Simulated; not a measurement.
# V_K-H (0) in a 54-atom cell of KF (Fm-3m), part 2 of 2

Wanted: the geometry of V_K-H at charge 0 in KF (Fm-3m), and the states that it brings. We take a cell of 54 host atoms with 1 K taken out and 1 H put in.

Plane-wave PAW DFT, PBEsol; relaxation and single points of a defect supercell.

So far. Step 2 (Relaxation, PBEsol): Among the atoms that came to bonding distance: F46–H54 1.16 Å (from 3.13).

### 3. Levels and charges at this geometry

Level of this step: plane-wave PAW DFT, PBEsol; single point of a neutral defect supercell on the structure relaxed with PBEsol; PAW set soft_1.

Defect states can disperse in a cell of this size, so the energy is taken again at a 2×2×2 shifted mesh, on the relaxed structure. This run also reports how far each state near the gap is spread.

The sampling is now a 2×2×2 shifted mesh.

q0.point/input.yaml reads:

```yaml
crystal:
  checkpoint: "../q0.relax.run"
  host: checkpoint
basis:
  ecutwfc: 420
  xc_grid: 2
hamiltonian:
  xc: pbesol
  pseudopotentials: { kind: paw, paw: { folder: soft_1 }, xc_functional: pbe }
kpoints:
  mp_grid: { grid: [2, 2, 2], shift: [0.5, 0.5, 0.5] }
scf:
  occupations: { method: fermi_dirac, width: 0.01 }
  max_iter: 80
output:
  forces: true
  eigenvalues: true
  charged_corrections:
    epsilon: 2.02
    static_epsilon: 6.21
    defect_position: [0.666667, 0.666667, 0.333333]
  eigenstates: { localisation: true }
  populations: true
  band_densities: [{ bands: [v1, v1] }, { bands: [c1, c1] }]
  write_density: true
  write_potential: true
  volumetric_format: npy
checkpoint:
  read: "../q0.relax.run"
  write: "../q0.point.run"
  compress: false
  write_wavefunctions: false
  write_every: 100000
```

Launch:

```sh
$ dft run input.yaml --threads 4 --pin off --max-ram 7536MiB --backend cpu --events-out ev --progress --plain --runs-dir out
```

Numbers of over 12 decimals in the logs are rounded to 6 here.

Log:

```text
[...]
crystal.checkpoint: the structure is that of <dir>, a `relax` run, at its step 19: its result, under pbesol at a charge of 0 e; 54 atoms read, 0 with a starting moment; crystal.structure_sha256 for this input is
[...]
Crystal: 54 atoms, lattice volume = 1009.949 Å³
Basis set: ecut = 420 eV, 19795 PW (Γ), exchange–correlation on 160×160×160 points (8 copies of the dense FFT grid, shifted against one another)
Bands: 266, of which v1, the nominal top of the filled ones, is band 212 counted from 1 (211 counted from 0)
Symmetry: 1 space group operations
[...]
k-points: 4 of 8 (time reversal used)
[...]
Stability of the state it starts from, as read at its close in the unpolarized treatment: not read negative (Ritz values of 1 − χ₀K, real part plus size of imaginary part, from 1.0 to 1.3, by its mixing steps under no symmetry)
[...]
iter 1 solved again at ethr=3.80e-9 eV; its pass at ethr=3.10e-3 eV (dr2=1.61e-5 eV) is discarded
[...]
SCF iter   4: F=-61112.931073 eV  HF=-61112.931073 eV  |F-HF|=6.98e-8  |Δ(HF+E_count)|=   2.54e-7  Δρ=4.00e-6  dr2=8.14e-8  ethr=2.36e-11  ⟨swp⟩=12.8  Hψ=7759  notcnv=0
SCF 1 converged in 4 iterations: F = -61112.931073 eV  dr2 = 8.14e-8
[...]
SCF converged after 4 iterations
Free energy (F): -61112.931073 eV
[...]
Internal energy: -61112.931073 eV  (E = F + TS)
E sigma→0 (E₀):  -61112.931073 eV
Fermi energy:    4.501054 eV
[...]
--- Forces (eV/Å), atoms counted from 1 ---
  atom   1  K     -0.00024838    -0.00026240     0.00010083
  atom   2  F     -0.00004072    -0.00046674     0.00015841
  [... 12 atoms left out ...]
  atom  15  K     -0.00008701     0.00001350    -0.00191170
  [... 12 atoms left out ...]
  atom  28  F     -0.00069008    -0.00353014    -0.00068219
  [... 3 atoms left out ...]
  atom  32  F     -0.00020376    -0.00001340    -0.00045367
  [... 1 atom left out ...]
  atom  34  F      0.00125722     0.00047984    -0.00044716
  [... 2 atoms left out ...]
  atom  37  K     -0.00000465    -0.00159030     0.00011477
  [... 1 atom left out ...]
  atom  39  K     -0.00074166     0.00007426    -0.00016197
  [... 4 atoms left out ...]
  atom  44  F     -0.00106373     0.00016868    -0.00047232
  [... 1 atom left out ...]
  atom  46  F      0.00089709    -0.00679119    -0.00270598
  [... 3 atoms left out ...]
  atom  50  F      0.00008906     0.00037608     0.00077505
  [... 3 atoms left out ...]
  atom  54  H     -0.00040246     0.00822055     0.00638325
  max |Σ_I F_I| component: 1.83e-5 eV/Å
--- Band table (eV) ---
[...]
[... further k-points left out ...]
--- Löwdin populations: 54 sites ---
  site symbol       q [e]
     0      K      8.1442
     1      F      7.7739
  [... 12 atoms left out ...]
    14      K      8.1372
  [... 12 atoms left out ...]
    27      F      7.5881
  [... 3 atoms left out ...]
    31      F      7.7795
  [... 1 atom left out ...]
    33      F      7.7795
  [... 2 atoms left out ...]
    36      K      8.1391
  [... 1 atom left out ...]
    38      K      8.1410
  [... 4 atoms left out ...]
    43      F      7.7795
  [... 1 atom left out ...]
    45      F      7.5911
  [... 3 atoms left out ...]
    49      F      7.7795
  [... 3 atoms left out ...]
    53      H      0.5655
  spilling = 0.005189 (of n_electrons = 424.000000)
--- Band densities, each state counted as filled ---
  window                                       electrons  max residual (eV)  cut levels
  bands: [v1, v1]                               2.000000             2.2e-9           0
  bands: [c1, c1]                               2.000000             3.9e-5           0
```

Elapsed: 77 s, on 4 threads of Arm Neoverse V1, shared host; peak memory 4.6 GiB; 4.8 min of CPU time.

The column dr2 measures how far the density is from self-consistency, as an energy; F and HF (Harris–Foulkes) agree once it is small.

Under PBEsol at a 2×2×2 shifted mesh the largest force component on this structure is 0.01 eV/Å.

From eigenstates.tsv, first k-point; energies on the run's zero. The participation number counts the atoms that a state is spread over, of 54; bands count from 0.

```
spin  band  energy (eV)  occupation  participation  largest share on  share
both   206        1.365        2.00            4.5               F32   0.39
both   207        1.380        2.00            5.0               F44   0.31
both   208        1.387        2.00            4.5               F44   0.33
both   209        1.450        2.00            3.6               F44   0.37
both   210        1.479        2.00            2.7               F32   0.43
both   211        1.506        2.00            4.5               F44   0.30
both   212        7.484        0.00           49.4               K29   0.04
both   213        8.694        0.00           32.3               K29   0.06
both   214        9.142        0.00           35.5               K29   0.06
both   215        9.319        0.00           43.8               K11   0.04
both   216        9.494        0.00           43.5               K47   0.05
```

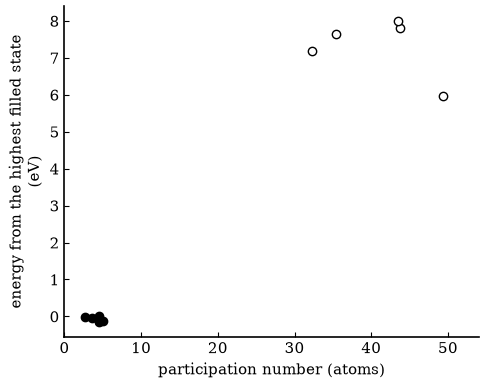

States next to the filling edge at the first k-point: energy against spread. Filled marks are occupied, open marks empty.

Under PBEsol at the first k-point of a 2×2×2 shifted mesh, the highest filled state is spread over 5 of 54 atoms, and the lowest empty one, 5.98 eV above it, is spread over 49 of 54 atoms.

Löwdin populations of the atoms near the centre, and their excess over far atoms of the same element, which can also hold differences between inequivalent host sites (the log counts sites from 0):

```csv
atom,distance from the centre (Å),electrons,excess
H54,1.56,0.565,-
F46,2.03,7.591,-0.183
F28,2.04,7.588,-0.186
F50,2.85,7.779,0.005
F32,2.89,7.779,0.005
F34,2.89,7.780,0.005
F44,2.90,7.780,0.005
K37,3.58,8.139,-0.004
```

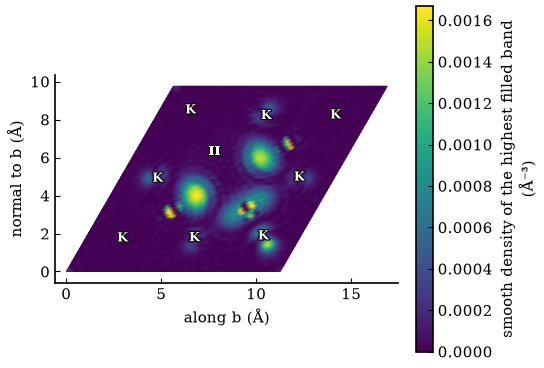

Smooth density of the highest filled band in the bc plane at fractional x = 0.667, through the centre, with atoms of K and H within 0.45 Å of it.

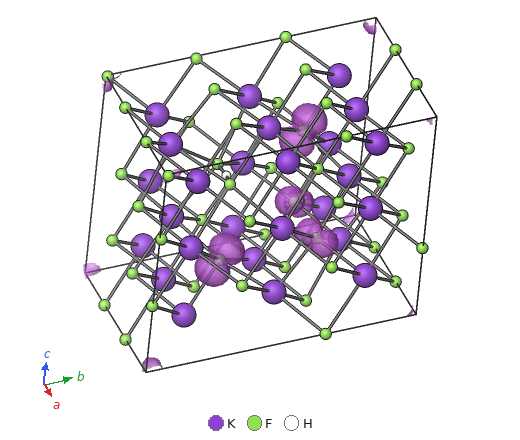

Surface of smooth density of the highest filled band = 0.045 Å⁻³, which holds about 70 % of the integral of its size.

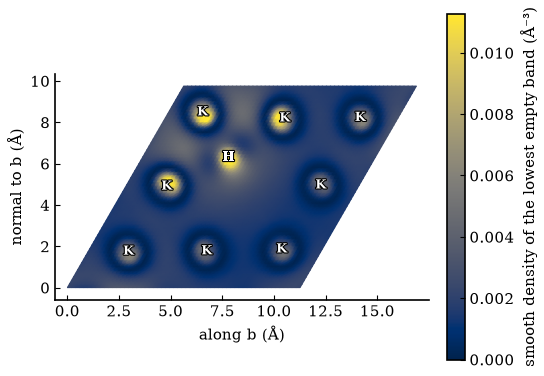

Smooth density of the lowest empty band in the bc plane at fractional x = 0.667, through the centre, with atoms of K and H within 0.45 Å of it.

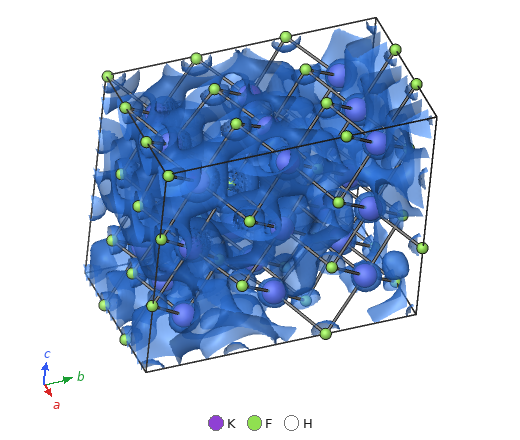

Surface of smooth density of the lowest empty band = 0.0018 Å⁻³, which holds about 70 % of the integral of its size.

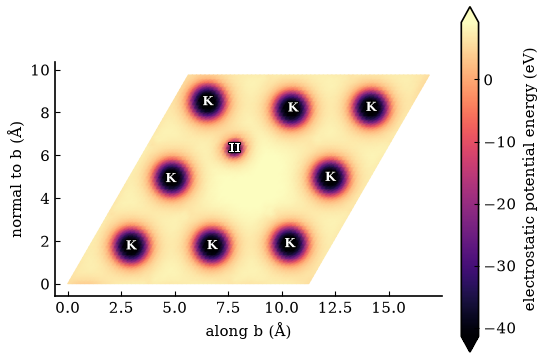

Electrostatic potential energy in the bc plane at fractional x = 0.667, through the centre, with atoms of K and H within 0.45 Å of it. With pseudopotentials it is smooth inside the atoms' cores, unlike the true potential.

From the caveats of place-levels on the PBEsol run of this state at a 2×2×2 shifted mesh, each cut to its opening words:

- charge 0: its alignment with the host at atomic sites is doubtful: the cell is too small to show whether the defect's potential has decayed: take a larger one

### 4. What came out

- charge: 0
- total moment: none, the run has no spin polarisation
- energy gained in the first finished relaxation of this state as set up: 1.83 eV, from the start as set up
- largest displacement from the places given at the start: 1.22 Å
- atoms nearest to the centre: H 1.56, F 2.03, F 2.04, F 2.85, F 2.89, F 2.89, F 2.90 Å
- highest filled state at the first k-point: spread over 5 of 54 atoms
- lowest empty state at the first k-point: 5.98 eV above it, spread over 49 of 54 atoms

At charge 0 the cell relaxes by 1.83 eV from its start (a figure that depends in part on that start) in its first finished relaxation; after the last one (PBEsol) atoms stand up to 1.22 Å from the places given at the start; at the first k-point the highest filled state is spread over 5 of 54 atoms and the lowest empty one lies 5.98 eV above it. place-levels (PBEsol) holds charge 0 at 0 μB (lowest) and 2 μB (5.60 eV over the lowest), and puts (+1/0) at 0.00 eV (with band filling) above the valence top, with a gap of 6.15 eV. The energy fell by 1.826 eV from the randomly displaced start; against the sites as typed, H54 ends farthest off, by 1.22 Å, once the mean shift is taken out. What this leaves open: PBEsol makes the gap too small and tends to spread out bound carriers.

[Logs are printed without paths, hosts, clocks, repeated set-up lines and the standing remarks that a program may print on its own settings, such as how far it seeks lower states.]

[Hosts, paths, dates, database ids (printed as entryN), source tags and the programs' standing remarks are cut or masked in the printed files.]

[A defect's name tells the site on which it was built; relaxed atoms can leave that site.]

[For some hosts the program warned that the k-mesh of the response run may be too coarse for force constants and the static dielectric constant; such warnings are not shown here.]
